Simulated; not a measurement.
# Structure of Rb₂PtCl₆

Rb₂PtCl₆, cubic, space group Fm3̄m (No. 225); a = 9.579 Å. This is the relaxed structure, by LDA.

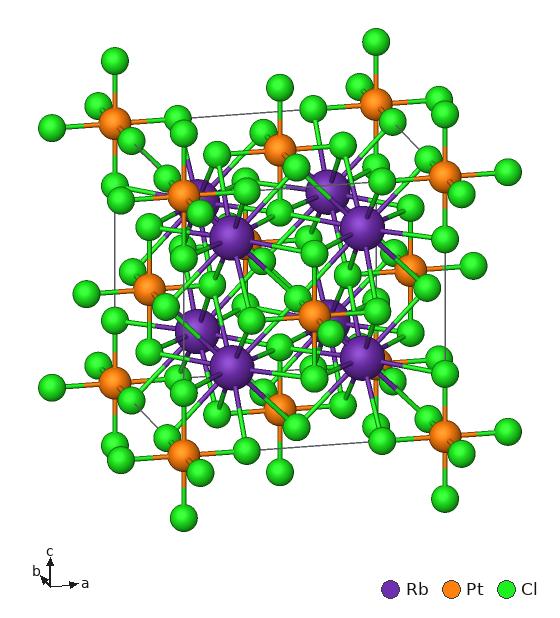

Atoms beyond the cell are drawn where they complete the neighbours of those inside.

Each Rb has twelve Cl neighbours, 3.39 Å away, at the corners of a cuboctahedron. Around each Pt lie six Cl, at the corners of a regular octahedron, 2.31 Å away. The RbCl₁₂ cuboctahedra share faces and corners with one another. No two PtCl₆ octahedra have an atom in common. Each Cl is bound to one Pt and four Rb. The bonds link all atoms into one three-dimensional net.

With 4 formula units in a cell of 879.0 Å³ the density is 4.37 g/cm³. The structure is taken as given: this run doesn't tell whether it is the form that the compound takes at room conditions.

Cost of the run (cell relaxation, LDA, Rb2PtCl6, 9 atoms, k-mesh 5×5×5, cutoff 420 eV): 29 s of wall time on 1 thread of AMD EPYC 7R43 (Zen 3), shared host.
